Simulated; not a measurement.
# H_O in SnO2 (P4_2/mnm), charge +1, part 2 of 2

Aim: the structure, spin and electronic states of H_O in SnO2 (P4_2/mnm) with charge +1. The model is a cell of 72 host atoms with 1 O taken out and 1 H put in.

Plane-wave PAW DFT, PBEsol and r2SCAN; relaxation and single points of a defect supercell at fixed charge in a uniform background.

So far: Set-up; Geometry, PBEsol.

### 3. Single point

Level of this step: plane-wave PAW DFT, PBEsol; single point of a charged defect supercell on the structure relaxed with PBEsol; PAW set soft_1.

The relaxed structure is kept and the sampling changed to a 2×2×2 shifted mesh. This run also reports how far each state near the gap is spread.

The sampling is now a 2×2×2 shifted mesh.

qp1.point/input.yaml

```yaml
crystal:
  checkpoint: "../qp1.relax.run"
  host: checkpoint
total_charge: 1
basis:
  ecutwfc: 420
  xc_grid: 2
hamiltonian:
  xc: pbesol
  pseudopotentials: { kind: paw, paw: { folder: soft_1 }, xc_functional: pbe }
kpoints:
  mp_grid: { grid: [2, 2, 2], shift: [0.5, 0.5, 0.5] }
scf:
  occupations: { method: fermi_dirac, width: 0.01 }
  max_iter: 60
output:
  forces: true
  eigenvalues: true
  charged_corrections:
    epsilon: [4.6, 4.6, 4.91]
    static_epsilon: [13.48, 13.48, 10.41]
    defect_position: [0.403126, 0.59683, 0.5]
  eigenstates: { localisation: true }
  populations: true
  band_densities: [{ bands: [v1, v1] }, { bands: [c1, c1] }]
  write_density: true
  write_potential: true
  volumetric_format: npy
checkpoint:
  read: "../qp1.relax.run"
  write: "../qp1.point.run"
  compress: false
  write_wavefunctions: false
  write_every: 100000
```

Started as:

```bash
dft run input.yaml --threads 4 --pin off --max-ram 15073MiB --backend cpu --events-out ev --progress --plain --runs-dir out
```

Numbers of over 12 decimals in the logs are rounded to 6 here.

Output:

```text
[...]
crystal.checkpoint: the structure is that of <dir>, a `relax` run, at its step 6: its result, under pbesol at a charge of 1 e; 72 atoms read, 0 with a starting moment; crystal.structure_sha256 for this input is
[...]
Crystal: 72 atoms, lattice volume = 876.309 Å³
Basis set: ecut = 420 eV, 17113 PW (Γ), exchange–correlation on 128×128×144 points (8 copies of the dense FFT grid, shifted against one another)
Bands: 381, of which v1, the nominal top of the filled ones, is band 309 counted from 1 (308 counted from 0)
Symmetry: 1 space group operations
[...]
k-points: 4 of 8 (time reversal used)
[...]
Stability of the state it starts from, as read at its close in the unpolarized treatment: not read negative (Ritz values of 1 − χ₀K, real part plus size of imaginary part, from 1.1 to 1.6, by its mixing steps under no symmetry)
[...]
iter 1 solved again at ethr=1.65e-7 eV; its pass at ethr=3.10e-3 eV (dr2=1.02e-3 eV) is discarded
[...]
SCF iter   6: F=-169183.263310 eV  HF=-169183.263310 eV  |F-HF|=1.66e-8  |Δ(HF+E_count)|=   4.69e-9  Δρ=2.75e-6  dr2=5.08e-8  ethr=1.62e-11  ⟨swp⟩=12.8  Hψ=10317  notcnv=0
SCF 1 converged in 6 iterations: F = -169183.263310 eV  dr2 = 5.08e-8
[...]
SCF converged after 6 iterations
Free energy (F): -169183.263310 eV
[...]
Internal energy: -169183.263310 eV  (E = F + TS)
E sigma→0 (E₀):  -169183.263310 eV
Fermi energy:    10.002734 eV
[...]
--- Forces (eV/Å), atoms counted from 1 ---
  atom   1  Sn    -0.00214546    -0.00270655    -0.01147670
  atom   2  Sn     0.00048300    -0.00071050     0.00006952
  [... 22 atoms left out ...]
  atom  25  Sn     0.00280504    -0.00317732     0.00006306
  [... 1 atom left out ...]
  atom  27  O      0.00170334    -0.00622903    -0.00598413
  atom  28  H      0.00064137    -0.00065449     0.00055344
  [... 1 atom left out ...]
  atom  30  O     -0.00224407     0.00690172    -0.00584729
  [... 2 atoms left out ...]
  atom  33  O     -0.00708451     0.00166408     0.00651665
  [... 2 atoms left out ...]
  atom  36  O      0.00894235    -0.00208629     0.00515267
  [... 10 atoms left out ...]
  atom  47  O      0.00828877    -0.01014690    -0.00049486
  [... 14 atoms left out ...]
  atom  62  Sn     0.00914464     0.00472826    -0.00125218
  [... 5 atoms left out ...]
  atom  68  Sn    -0.00517515    -0.00703906     0.00274000
  atom  69  O     -0.00627656     0.00490990    -0.00265926
  [... 3 atoms left out ...]
  max |Σ_I F_I| component: 1.05e-5 eV/Å
[...]
F Makov-Payne    = n/a  (the rows are of the electrons' constant alone; dft place-levels tells what screens the charge)
[...]
--- Band table (eV) ---
[...]
[... further k-points left out ...]
--- Löwdin populations: 72 sites ---
  site symbol       q [e]
     0     Sn     12.2765
     1     Sn     12.2730
  [... 22 atoms left out ...]
    24     Sn     12.3354
  [... 1 atom left out ...]
    26      O      6.7818
    27      H      1.2260
  [... 1 atom left out ...]
    29      O      6.7816
  [... 2 atoms left out ...]
    32      O      6.7816
  [... 2 atoms left out ...]
    35      O      6.7818
  [... 10 atoms left out ...]
    46      O      6.7766
  [... 14 atoms left out ...]
    61     Sn     12.3423
  [... 5 atoms left out ...]
    67     Sn     12.3419
    68      O      6.7863
  [... 3 atoms left out ...]
  spilling = 0.004817 (of n_electrons = 618.000000)
--- Band densities, each state counted as filled ---
  window                                       electrons  max residual (eV)  cut levels
  bands: [v1, v1]                               2.000000             3.5e-9           0
  bands: [c1, c1]                               2.000000             1.9e-4           0
```

Run time: 2.1 min. Hardware: 4 threads of Arm Neoverse V1, shared host; peak memory 5.6 GiB.

Under PBEsol at a 2×2×2 shifted mesh the largest force component on this structure is 0.02 eV/Å.

From eigenstates.tsv, first k-point; energies on the run's zero. The participation number counts the atoms that a state is spread over, of 72; bands count from 0.

| spin | band | energy (eV) | occupation | participation | largest share on | share |
| --- | --- | --- | --- | --- | --- | --- |
| both | 303 | 8.449 | 2.00 | 33.1 | O64 | 0.06 |
| both | 304 | 8.476 | 2.00 | 31.4 | O11 | 0.06 |
| both | 305 | 8.532 | 2.00 | 27.6 | O60 | 0.09 |
| both | 306 | 8.539 | 2.00 | 27.7 | O39 | 0.08 |
| both | 307 | 8.567 | 2.00 | 38.3 | O17 | 0.05 |
| both | 308 | 8.870 | 2.00 | 45.0 | O16 | 0.03 |
| both | 309 | 11.205 | 0.00 | 69.6 | H28 | 0.02 |
| both | 310 | 11.970 | 0.00 | 24.1 | Sn25 | 0.13 |
| both | 311 | 12.211 | 0.00 | 20.6 | Sn68 | 0.11 |
| both | 312 | 12.808 | 0.00 | 63.0 | Sn62 | 0.03 |
| both | 313 | 13.001 | 0.00 | 64.6 | Sn2 | 0.03 |

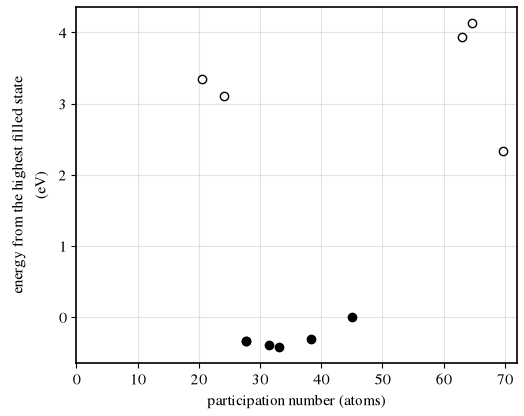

States next to the filling edge at the first k-point: energy against spread. Filled marks are occupied, open marks empty.

Under PBEsol at the first k-point of a 2×2×2 shifted mesh, the highest filled state is spread over 45 of 72 atoms, and the lowest empty one, 2.33 eV above it, is spread over 70 of 72 atoms.

Valence electrons by atom (Löwdin), nearest atoms first, with the excess over far atoms of the same element, which can also hold differences between inequivalent host sites (the log counts sites from 0):

| atom | distance from the centre (Å) | electrons | excess |
| --- | --- | --- | --- |
| H28 | 0.03 | 1.226 | - |
| Sn68 | 2.13 | 12.342 | 0.069 |
| Sn62 | 2.14 | 12.342 | 0.069 |
| Sn25 | 2.16 | 12.335 | 0.062 |
| O47 | 2.58 | 6.777 | -0.012 |
| O33 | 2.86 | 6.782 | -0.007 |
| O36 | 2.86 | 6.782 | -0.007 |
| O30 | 2.86 | 6.782 | -0.007 |

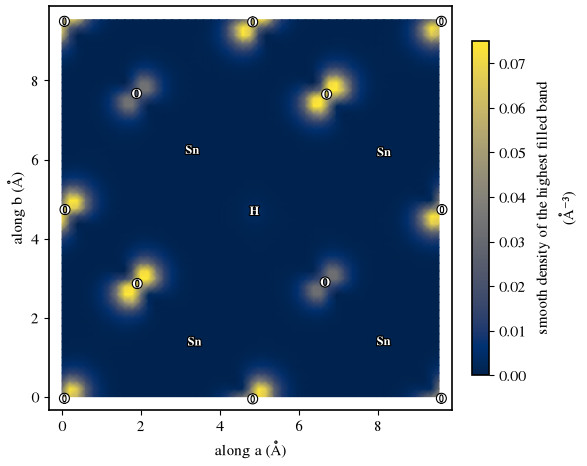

Smooth density of the highest filled band in the ab plane at fractional z = 0.500, through the centre, with atoms of Sn and O and H within 0.45 Å of it.

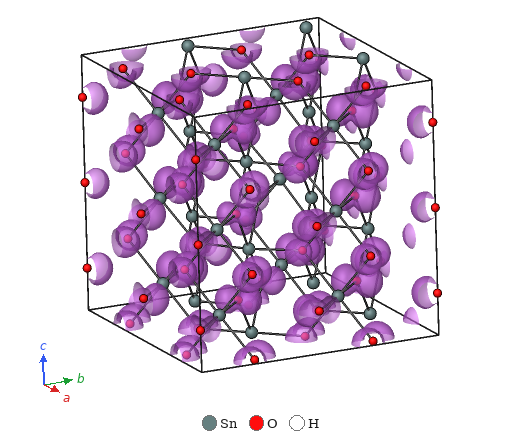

Surface of smooth density of the highest filled band = 0.0074 Å⁻³, which holds about 70 % of the integral of its size. Bonds to atoms that aren't drawn are left out.

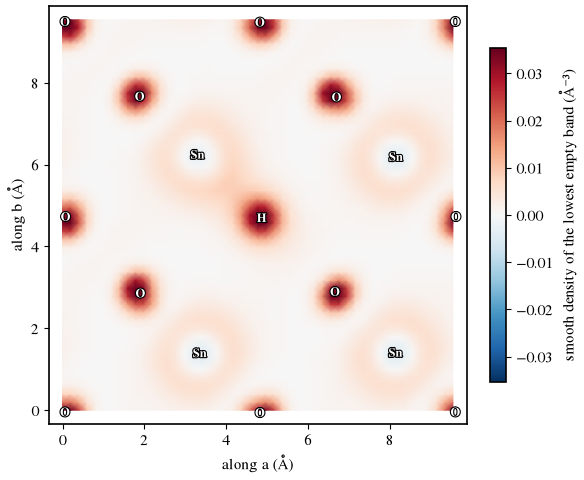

Smooth density of the lowest empty band in the ab plane at fractional z = 0.500, through the centre, with atoms of Sn and O and H within 0.45 Å of it.

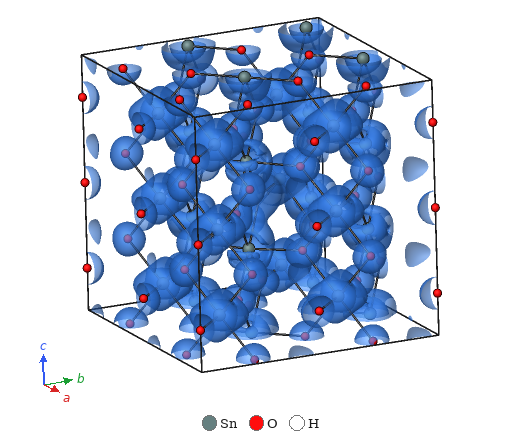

Surface of smooth density of the lowest empty band = 0.0049 Å⁻³, which holds about 50 % of the integral of its size. Bonds to atoms that aren't drawn are left out.

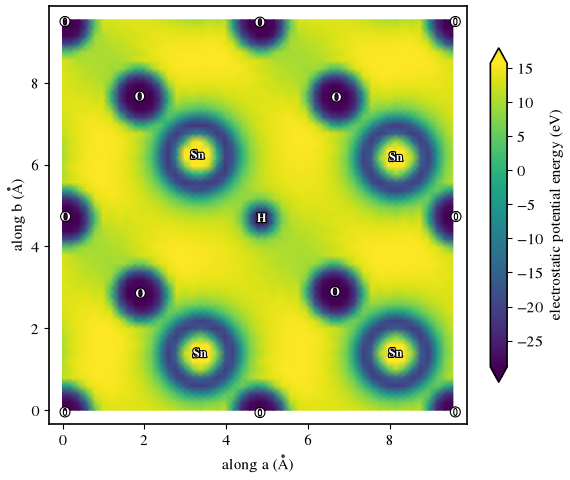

Electrostatic potential energy in the ab plane at fractional z = 0.500, through the centre, with atoms of Sn and O and H within 0.45 Å of it. With pseudopotentials it is smooth inside the atoms' cores, unlike the true potential.

### 4. Single point, r2SCAN

r2SCAN on the same structure is run to see how far the result rests on the functional, though not on the errors that semilocal functionals share; the sampling changes too, to one point at (¼, ¼, ¼), so differences hold both changes. This run also reports how far each state near the gap is spread.

The sampling is now one point at (¼, ¼, ¼).

qp1.r2scan/input.yaml

```yaml
crystal:
  checkpoint: "../qp1.relax.run"
  host: checkpoint
total_charge: 1
basis:
  ecutwfc: 500
  xc_grid: 2
hamiltonian:
  xc: r2scan
  pseudopotentials: { kind: paw, paw: { folder: soft_1 } }
kpoints:
  mp_grid: { grid: [1, 1, 1], shift: [0.25, 0.25, 0.25] }
scf:
  occupations: { method: fermi_dirac, width: 0.01 }
  max_iter: 60
output:
  forces: true
  eigenvalues: true
  charged_corrections:
    epsilon: [4.6, 4.6, 4.91]
    static_epsilon: [13.48, 13.48, 10.41]
    defect_position: [0.403126, 0.59683, 0.5]
  eigenstates: { localisation: true }
  populations: true
  band_densities: [{ bands: [v1, v1] }, { bands: [c1, c1] }]
  write_density: true
  write_potential: true
  volumetric_format: npy
checkpoint:
  write: "../qp1.r2scan.run"
  compress: false
  write_wavefunctions: false
  write_every: 100000
```

Output:

```text
[...]
Crystal: 72 atoms, lattice volume = 876.309 Å³
Basis set: ecut = 500 eV, 22255 PW (Γ), exchange–correlation on 144×144×144 points (8 copies of the dense FFT grid, shifted against one another)
Bands: 381, of which v1, the nominal top of the filled ones, is band 309 counted from 1 (308 counted from 0)
Symmetry: 1 space group operations
[...]
k-points: 1
[...]
SCF iter   1: F=—  HF=-171691.387881 eV  |F-HF|=—  |Δ(HF+E_count)|=         —  Δρ=8.39e-2  dr2=4.89e1  dr2_τ=5.82e0  ethr=3.10e-3  ⟨swp⟩=5.0  Hψ=1361  notcnv=0  defer=49
[...]
SCF iter  10: F=-171687.488891 eV  HF=-171687.488891 eV  |F-HF|=3.49e-10  |Δ(HF+E_count)|=   1.13e-7  Δρ=1.66e-6  dr2=1.75e-8  dr2_τ=2.06e-9  ethr=1.62e-11  ⟨swp⟩=21.0  Hψ=3650  notcnv=0
SCF 1 converged in 10 iterations: F = -171687.488891 eV  dr2 = 1.75e-8
[...]
SCF converged after 10 iterations
[...]
atom  69  O     -0.02720977    -0.04673062    -0.00403571
  [... 3 atoms left out ...]
  max |Σ_I F_I| component: 1.02e-3 eV/Å
[...]
--- Band table (eV) ---
[...]
--- Löwdin populations: 72 sites ---
  site symbol       q [e]
     0     Sn     12.1408
     1     Sn     12.1371
  [... 22 atoms left out ...]
    24     Sn     12.1994
  [... 1 atom left out ...]
    26      O      6.8485
    27      H      1.2790
  [... 1 atom left out ...]
    29      O      6.8474
  [... 2 atoms left out ...]
    32      O      6.8474
  [... 2 atoms left out ...]
    35      O      6.8485
  [... 10 atoms left out ...]
    46      O      6.8420
  [... 14 atoms left out ...]
    61     Sn     12.2043
  [... 5 atoms left out ...]
    67     Sn     12.2040
    68      O      6.8532
  [... 3 atoms left out ...]
  spilling = 0.004951 (of n_electrons = 618.000000)
--- Band densities, each state counted as filled ---
  window                                       electrons  max residual (eV)  cut levels
  bands: [v1, v1]                               2.000000            7.5e-10           0
  bands: [c1, c1]                               2.000000             1.5e-4           0
[key lines of the parts left out:]
Free energy (F): -171687.488891 eV
Fermi energy:    10.087532 eV
```

It took 57 s on 4 threads; peak memory 2.5 GiB.

Under r2SCAN at one point at (¼, ¼, ¼) the largest force component on this structure is 0.06 eV/Å.

Under r2SCAN at one point at (¼, ¼, ¼), the highest filled state is spread over 45 of 72 atoms, and the lowest empty one, 3.04 eV above it, is spread over 69 of 72 atoms.

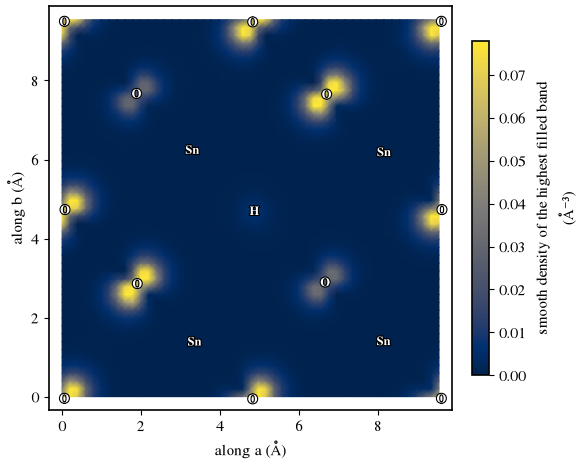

Smooth density of the highest filled band in the ab plane at fractional z = 0.500, through the centre, with atoms of Sn and O and H within 0.45 Å of it.

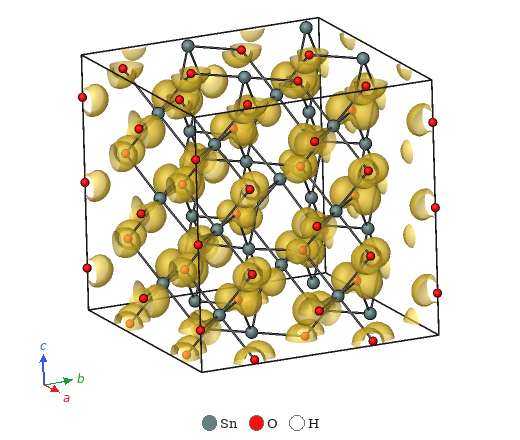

Surface of smooth density of the highest filled band = 0.0076 Å⁻³, which holds about 70 % of the integral of its size. Bonds to atoms that aren't drawn are left out.

### 5. Summary of results

| Property | Result |
| --- | --- |
| charge | +1 |
| total moment | none, the run has no spin polarisation |
| energy gained in the first finished relaxation of this state as set up | 1.84 eV, from the randomly displaced start |
| largest displacement from the ideal sites (PBEsol) | 0.10 Å |
| neighbours of H28 (PBEsol) | Sn 2.12, Sn 2.12, Sn 2.19, O 2.55, O 2.87, O 2.87, O 2.88, O 2.88, O 2.88, O 2.88, O 2.88, O 2.88 Å |
| move of H28 off its site | 0.02 Å |
| highest filled state at the first k-point (PBEsol, 2×2×2 shifted mesh) | spread over 45 of 72 atoms |
| lowest empty state at the first k-point (PBEsol, 2×2×2 shifted mesh) | 2.33 eV above it, spread over 70 of 72 atoms |
| highest filled state at the first k-point (r2SCAN, one point at (¼, ¼, ¼)) | spread over 45 of 72 atoms |
| lowest empty state at the first k-point (r2SCAN, one point at (¼, ¼, ¼)) | 3.04 eV above it, spread over 69 of 72 atoms |

At charge +1 the cell relaxes by 1.84 eV from its start (a figure that depends in part on that start) in its first finished relaxation; after the last one (PBEsol) atoms stand up to 0.10 Å from the ideal sites; at the first k-point (PBEsol, 2×2×2 shifted mesh) the highest filled state is spread over 45 of 72 atoms and the lowest empty one lies 2.33 eV above it. The energy fell by 1.843 eV from the randomly displaced start; against the sites as typed, Sn25 ends farthest off, by 0.10 Å, once the mean shift is taken out. What this leaves open (PBEsol results): PBEsol makes the gap too small and tends to spread out bound carriers; spin–orbit coupling, which can matter with heavy atoms, is left out.

[Logs are printed without paths, hosts, clocks, repeated set-up lines and the standing remarks that a program may print on its own settings, such as how far it seeks lower states.]

[Hosts, paths, dates, database ids (printed as entryN), source tags and the programs' standing remarks are cut or masked in the printed files.]

[A defect's name tells the site on which it was built; relaxed atoms can leave that site.]

[For some hosts the program warned that the k-mesh of the response run may be too coarse for force constants and the static dielectric constant; such warnings are not shown here.]
